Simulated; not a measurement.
## Run report: CeTe3, single-point calculation

- system: CeTe3 (8 atoms in the cell)
- method: DFT PBE, scalar-relativistic, plane waves, PAW, no spin polarisation

The structure derives from an entry of the Crystallography Open Database. Figures and captions count atoms from 1; the log counts them from 0 in places.

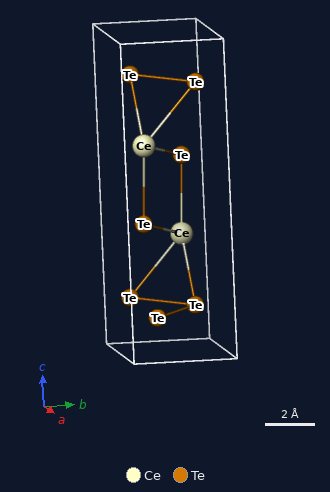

**Figure 1.** The input geometry (ball-and-stick view of the reduced cell, seen slightly off an axis). An atom can appear more than once, as a periodic image.

Summary:

| quantity | value |
| --- | --- |
| outcome | converged |
| space group (tolerance 0.01 Å) | Ama2 (40) |
| electrons treated | 120 |
| free energy | −55038.5973 eV |
| Fermi energy | 10.922 eV |
| gap on the k-point mesh | none (metallic) |
| pressure | 0.17 GPa |
| largest force (length of the vector) | 0.520 eV/Å |
| hardware | 8 threads of Arm Neoverse V2, 24 GiB of memory available, shared host |
| wall time | 15 s (CPU time 1.9 min) |
| peak memory | 1.4 GiB |

Notes:

The f shell of Ce is treated without spin polarisation, U or localised f states, so volume, moduli and energies can differ much from those of the real material.

Input file:
```yaml
crystal:
  lattice:
    - [4.3848999752, 0.0, 0.0]
    - [0.0, 12.9864999263, 2.1865999876]
    - [0.0, -12.9864999263, 2.1865999876]
  atoms:
    - { symbol: Ce, position: [0.75, 0.08891, 0.75109] }
    - { symbol: Ce, position: [0.25, 0.75109, 0.08891] }
    - { symbol: Te, position: [0.25, 0.99311, 0.85369] }
    - { symbol: Te, position: [0.75, 0.85369, 0.99311] }
    - { symbol: Te, position: [0.25, 0.35218, 0.49222] }
    - { symbol: Te, position: [0.75, 0.49222, 0.35218] }
    - { symbol: Te, position: [0.75, 0.21373, 0.62207] }
    - { symbol: Te, position: [0.25, 0.62207, 0.21373] }
basis:
  ecutwfc: 420
  ecutrho_ratio: 4
kpoints:
  mp_grid: { grid: [6, 6, 6] }
hamiltonian:
  xc: pbe
scf:
  occupations: { method: gaussian, width: 0.05 }
output:
  forces: true
  stress: true
  eigenvalues: true
```

Command:
```bash
dft run input.yaml --threads 8 --pin off --max-ram 12288MiB --backend cpu --events-out ev --progress --plain --runs-dir out
```

Log:
```
basis.fft_grid_basis auto: the FFT boxes are laid along the combinations [[1, 0, 0], [0, 1, 1], [0, 0, 1]] of the cell's own vectors, 4.385, 4.373 and 13.169 Å long. The dense box has 30×30×90 points. Along the cell's own vectors, as sized, it would have 30×90×90, 3.00 times as many. Of the 4 symmetry operations that the crystal satisfies within crystal.symmetry.tolerance (time reversal apart; of a slab, those that keep its plane) the dense box along the cell's own vectors carries 4, and the one as laid loses 2 of those. basis.fft_grid_basis: typed keeps the cell's own vectors: state it where this run's energies or levels are differenced outside the engine with another run's, or held beside a run that keeps those vectors.
band count auto-derived: 79 (N_el = 120.0; filled up to band 60; 72 by the electrons, moments and atoms)
Engine: dft, aarch64-unknown-linux-gnu
Pseudopotentials: kind: paw
Pseudopotential: Ce, paw, valence charge 12, recommended cutoff 420 eV (normal), Ce.paw
Pseudopotential: Te, paw, valence charge 16, recommended cutoff 420 eV (normal), Te.paw
Functional definition: PBE
  parameter kappa = 0.804
  parameter beta = 0.06672455060314922
  exchange = pbe_x(kappa = kappa, mu = beta*pi^2/3)
  correlation = pbe_c(beta = beta)
Crystal: 8 atoms, lattice volume = 249.030 Å³
Basis set: ecut = 420 eV, 4907 PW (Γ), FFT grids on a1, a2+a3, a3, exchange–correlation on 60×60×180 points (8 copies of the dense FFT grid, shifted against one another)
Bands: 79, of which v1, the nominal top of the filled ones, is band 60 counted from 1 (59 counted from 0)
Symmetry: 4 space group operations
Space group: Ama2 (ITA 40), of the structure as read, at distance tolerance 6.3e-5 Å
k-points: 52 of 216 (time reversal used)
Non-local potential: Ce, projectors of the file, l = 0: 3, l = 1: 2, l = 2: 2, l = 3: 3
Non-local potential: Te, projectors of the file, l = 0: 2, l = 1: 2, l = 2: 2, l = 3: 2
PAW form: soft (Blöchl's): semilocal exchange-correlation on the pseudo side does not see the compensation charge
PAW one-centre angular grid: Ce, 590 points (default); XC on 64 Gauss nodes
PAW one-centre angular grid: Te, 590 points (default); XC on 64 Gauss nodes
Initial density: superposition of atomic densities (neutral atoms: chi_scale 0, normalization atom), corrected by the library's trained network
Initial wavefunctions: pseudopotential atomic-orbital guess
Functional: x = pbe(κ = 0.804, μ = 0.2195149727645171), c = pbe(β = 0.06672455060314922)
SCF iter   1: F=—  HF=-55038.585390 eV  |F-HF|=—  |Δ(HF+E_count)|=         —  Δρ=7.28e-3  dr2=1.32e-1  ethr=1.77e-3  ⟨swp⟩=6.2  Hψ=15857  notcnv=0  defer=8
preconditioner: auto → Kerker (q_TF=auto, 2.416 Å⁻¹)  [metal: Δε(μ)=0.033 eV  Ē_g=5.765 eV  σ=0.050 eV  W_gap=0.34  n_scr=66 (ndim 8)  ℏωp=15.6 eV  f_vac=0.001  D(μ)=21.24/eV (n_scr^D=254)]
SCF iter   2: F=—  HF=-55038.590905 eV  |F-HF|=—  |Δ(HF+E_count)|=   5.52e-3  Δρ=4.04e-3  dr2=3.66e-2  ethr=1.10e-4  ⟨swp⟩=2.0  Hψ=5293  notcnv=0  defer=182
SCF iter   3: F=—  HF=-55038.602835 eV  |F-HF|=—  |Δ(HF+E_count)|=   1.19e-2  Δρ=3.30e-3  dr2=1.23e-2  ethr=3.05e-5  ⟨swp⟩=2.3  Hψ=6176  notcnv=0  defer=182
SCF iter   4: F=—  HF=-55038.597218 eV  |F-HF|=—  |Δ(HF+E_count)|=   5.62e-3  Δρ=7.25e-4  dr2=2.20e-3  ethr=1.02e-5  ⟨swp⟩=2.0  Hψ=6139  notcnv=0  defer=182
SCF iter   5: F=—  HF=-55038.597227 eV  |F-HF|=—  |Δ(HF+E_count)|=   8.95e-6  Δρ=3.37e-4  dr2=1.11e-3  ethr=1.83e-6  ⟨swp⟩=1.0  Hψ=3882  notcnv=0  defer=182
SCF iter   6: F=—  HF=-55038.597270 eV  |F-HF|=—  |Δ(HF+E_count)|=   4.26e-5  Δρ=1.20e-4  dr2=2.88e-4  ethr=9.28e-7  ⟨swp⟩=1.2  Hψ=3900  notcnv=0  defer=182
SCF iter   7: F=—  HF=-55038.597254 eV  |F-HF|=—  |Δ(HF+E_count)|=   1.57e-5  Δρ=1.09e-4  dr2=1.06e-4  ethr=2.40e-7  ⟨swp⟩=1.1  Hψ=3890  notcnv=0  defer=182
SCF iter   8: F=—  HF=-55038.597263 eV  |F-HF|=—  |Δ(HF+E_count)|=   9.27e-6  Δρ=2.10e-4  dr2=7.16e-5  ethr=8.81e-8  ⟨swp⟩=2.0  Hψ=4998  notcnv=0  defer=182
SCF iter   9: F=—  HF=-55038.597331 eV  |F-HF|=—  |Δ(HF+E_count)|=   6.81e-5  Δρ=2.77e-5  dr2=5.91e-6  ethr=5.97e-8  ⟨swp⟩=1.3  Hψ=3988  notcnv=0  defer=190
SCF iter  10: F=—  HF=-55038.597331 eV  |F-HF|=—  |Δ(HF+E_count)|=   7.44e-8  Δρ=2.06e-5  dr2=9.14e-7  ethr=4.93e-9  ⟨swp⟩=3.0  Hψ=7740  notcnv=0  defer=191
SCF iter  11: F=—  HF=-55038.597332 eV  |F-HF|=—  |Δ(HF+E_count)|=   2.92e-7  Δρ=2.94e-5  dr2=1.11e-6  ethr=7.62e-10  ⟨swp⟩=2.0  Hψ=5104  notcnv=0  defer=191
SCF iter  12: F=—  HF=-55038.597331 eV  |F-HF|=—  |Δ(HF+E_count)|=   4.58e-7  Δρ=5.20e-6  dr2=1.30e-7  ethr=7.62e-10  ⟨swp⟩=2.0  Hψ=4450  notcnv=0  defer=191
SCF iter  13: F=-55038.597331 eV  HF=-55038.597331 eV  |F-HF|=4.02e-8  |Δ(HF+E_count)|=   3.43e-9  Δρ=4.23e-6  dr2=3.24e-8  ethr=8.33e-11  ⟨swp⟩=9.5  Hψ=15615  notcnv=0
SCF 1 converged in 13 iterations: F = -55038.597331 eV  dr2 = 3.24e-8
  greatest PAW one-centre occupation: 0.998 electrons in one spin orbital (limit 2), on the Te atom at site 5 (counted from 0), in its partial waves of l = 2
```

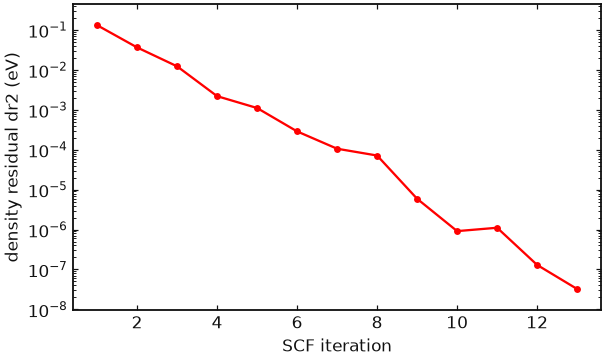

**Figure 2.** Convergence of the self-consistent field: density residual dr2 against the SCF iteration. The residual falls almost steadily, with no more than small rises.

```
SCF converged after 13 iterations
Free energy (F): -55038.597331 eV
Harris-Foulkes:  -55038.597331 eV  (|F-HF|=4.02e-8)
Internal energy: -55038.571270 eV  (E = F + TS)
E sigma→0 (E₀):  -55038.584301 eV
Entropy (-TS):   -0.026061 eV (-3.258 meV/atom)
Fermi energy:    10.921900 eV
--- Per-component energies (eV) ---
  E_band       = -1474.306227
  E_kinetic    = 1821.738491
  E_local      = -7965.784745  (includes V_loc(G=0)·N_el)
  E_nonlocal   = -1941.058195
  E_hartree    = 4970.923736
  E_xc         = -1192.651708
  E_vxc        = -1121.032142  (∫ρ·V_xc dr)
  E_paw        = -38932.736254  (= ΣΔE_a)
  E_vpaw       = -2210.019288  (= ΣTr[D̂ρ^β])
  E_aug_tail   = -0.001111  (compensation charges beyond the density's cutoff)
  E_ewald      = -11799.001484
  E_smearing   = -0.026061  (= −TS)
  E_closure    = -0.000000  (closes the sum)
  Σ components = -55038.597331   (vs F -55038.597331, Δ=0.00e0)
--- Forces (eV/Å), atoms counted from 1 ---
  atom   1  Ce     0.00000000    -0.51948676    -0.02197008
  atom   2  Ce     0.00000000     0.51948676    -0.02197008
  atom   3  Te     0.00000000     0.38755390    -0.03401564
  atom   4  Te     0.00000000    -0.38755390    -0.03401564
  atom   5  Te     0.00000000    -0.37993871     0.01690179
  atom   6  Te     0.00000000     0.37993871     0.01690179
  atom   7  Te     0.00000000     0.04705090     0.03908335
  atom   8  Te     0.00000000    -0.04705090     0.03908335
  max |Σ_I F_I| component: 1.16e-6 eV/Å
--- Stress (GPa, compression-positive) ---
        0.915173       0.000000       0.000000
        0.000000      -1.385623       0.000000
        0.000000       0.000000       0.995175
  P = ⅓ Tr σ = 0.1749 GPa (1.749 kbar)
--- Band table (eV; the first three rows and the last of 52) ---
  k-point 0: bands = ["-26.3019", "-26.3017", "-26.2635", "-26.2635", "-26.2154", "-26.2153", "-26.1711", "-26.1711", "-26.1113", "-26.1106", "-26.1103", "-26.1095", "-26.0883", "-26.0877", "-26.0855", "-26.0850", "-26.0762", "-26.0756", "-26.0274", "-26.0274", "-25.6840", "-25.6811", "-25.6688", "-25.6673", "-25.6656", "-25.6618", "-25.6616", "-25.6614", "-25.6584", "-25.6583", "-24.0578", "-24.0532", "-7.0193", "-6.9361", "-6.8125", "-6.8097", "-6.8021", "-6.7994", "-2.2759", "-1.9530", "-0.5377", "0.1663", "2.1652", "2.1672", "6.2558", "6.7023", "6.7321", "6.9681", "6.9893", "7.5139", "7.5593", "8.4907", "8.5131", "9.5783", "9.6728", "9.6974", "9.7150", "10.1989", "10.7722", "10.9511", "10.9581", "10.9891", "10.9917", "11.0425", "11.0696", "11.1226", "11.1305", "11.1675", "11.2456", "11.2593", "11.5280", "11.5335", "12.3044", "12.6197", "12.6274", "12.8830", "12.8881", "12.9416", "12.9553"]
  k-point 1: bands = ["-26.2933", "-26.2932", "-26.2601", "-26.2601", "-26.2183", "-26.2183", "-26.1800", "-26.1800", "-26.1101", "-26.1092", "-26.1091", "-26.1080", "-26.0898", "-26.0891", "-26.0868", "-26.0864", "-26.0729", "-26.0723", "-26.0304", "-26.0304", "-25.6840", "-25.6815", "-25.6685", "-25.6672", "-25.6651", "-25.6615", "-25.6615", "-25.6613", "-25.6587", "-25.6586", "-24.0553", "-24.0513", "-7.0040", "-6.9325", "-6.8704", "-6.8632", "-6.8037", "-6.7947", "-2.0802", "-1.7720", "-0.3962", "0.2453", "1.6117", "1.6871", "6.3953", "6.9338", "7.0880", "7.1767", "7.1956", "7.3709", "7.7763", "8.3854", "8.4429", "8.9353", "9.3202", "9.6643", "9.7616", "10.1409", "10.8320", "10.9531", "10.9583", "10.9822", "11.0022", "11.0080", "11.0847", "11.1000", "11.1308", "11.1747", "11.2151", "11.3249", "11.3330", "11.3797", "12.0949", "12.1547", "12.2536", "12.2625", "12.5590", "12.6424", "12.7393"]
  k-point 2: bands = ["-26.2698", "-26.2697", "-26.2510", "-26.2510", "-26.2265", "-26.2264", "-26.2042", "-26.2042", "-26.1071", "-26.1066", "-26.1051", "-26.1041", "-26.0938", "-26.0931", "-26.0899", "-26.0899", "-26.0642", "-26.0637", "-26.0387", "-26.0385", "-25.6838", "-25.6824", "-25.6678", "-25.6670", "-25.6637", "-25.6614", "-25.6613", "-25.6608", "-25.6598", "-25.6591", "-24.0502", "-24.0479", "-7.0128", "-7.0049", "-6.9414", "-6.9111", "-6.7855", "-6.7803", "-1.5172", "-1.2411", "-0.0622", "0.3546", "0.4866", "0.6616", "6.5233", "7.0428", "7.3719", "7.6038", "7.8453", "7.9419", "8.1153", "8.2206", "8.4675", "8.6987", "8.7824", "9.1810", "9.5875", "9.8576", "10.2357", "10.4355", "10.6024", "10.7647", "10.9695", "11.0024", "11.0458", "11.0844", "11.1040", "11.1056", "11.1210", "11.1601", "11.1939", "11.2479", "11.2657", "11.3112", "11.3219", "11.5476", "12.8339", "12.9148", "13.0119"]
  k-point 51: bands = ["-26.2413", "-26.2413", "-26.2400", "-26.2400", "-26.2358", "-26.2358", "-26.2343", "-26.2343", "-26.1047", "-26.1047", "-26.1006", "-26.1006", "-26.0983", "-26.0983", "-26.0914", "-26.0914", "-26.0554", "-26.0554", "-26.0471", "-26.0471", "-25.6832", "-25.6832", "-25.6672", "-25.6672", "-25.6623", "-25.6623", "-25.6608", "-25.6608", "-25.6597", "-25.6597", "-24.0472", "-24.0472", "-7.0619", "-7.0619", "-6.9201", "-6.9201", "-6.7727", "-6.7727", "-0.6419", "-0.6419", "-0.4062", "-0.4062", "0.2643", "0.2643", "6.6075", "6.6075", "8.0056", "8.0056", "8.2025", "8.2025", "8.4417", "8.4417", "8.6568", "8.6568", "9.0998", "9.0998", "9.2502", "9.2502", "9.6009", "9.6009", "9.9341", "9.9341", "10.9922", "10.9922", "11.0697", "11.0697", "11.0829", "11.0829", "11.1503", "11.1503", "11.1790", "11.1790", "11.1944", "11.1944", "11.3569", "11.3569", "13.2505", "13.2505", "13.5060"]
```

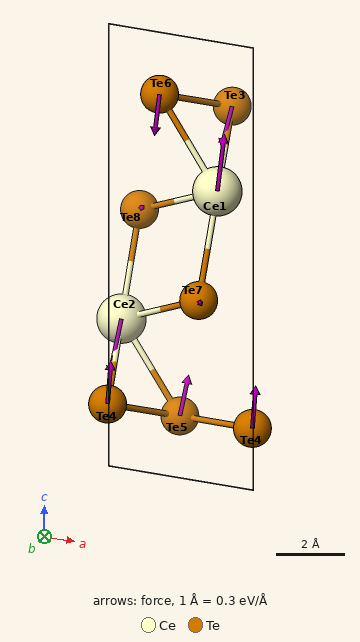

**Figure 3.** Forces on the atoms as pink arrows (ball-and-stick view of the reduced cell, along the b axis; atoms are numbered from 1 in the order of the input). The largest act on Ce1, Ce2 (0.52 eV/Å); Te3, Te4 (0.39 eV/Å); Te5, Te6 (0.38 eV/Å). The geometry is not a stationary point of this energy.

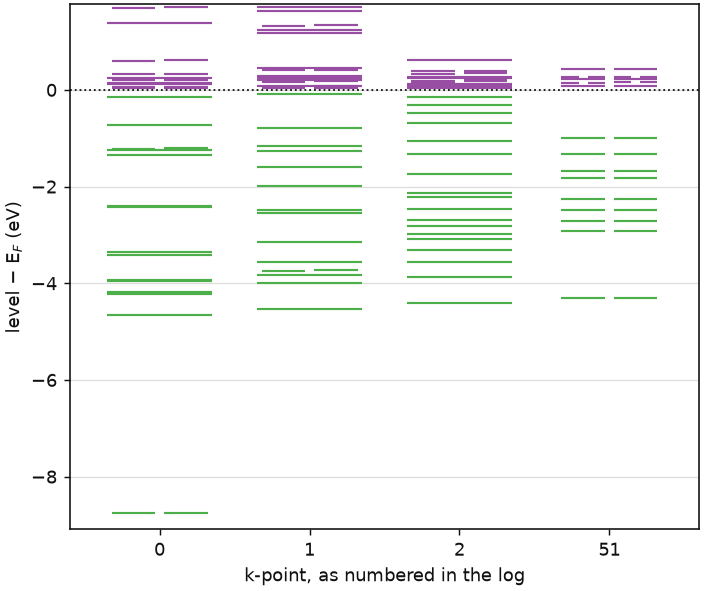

**Figure 4.** Kohn–Sham levels near the Fermi level (dotted) at the few k-points that the log prints; levels within 0.02 eV of each other stand side by side. The system is metallic on the full mesh.
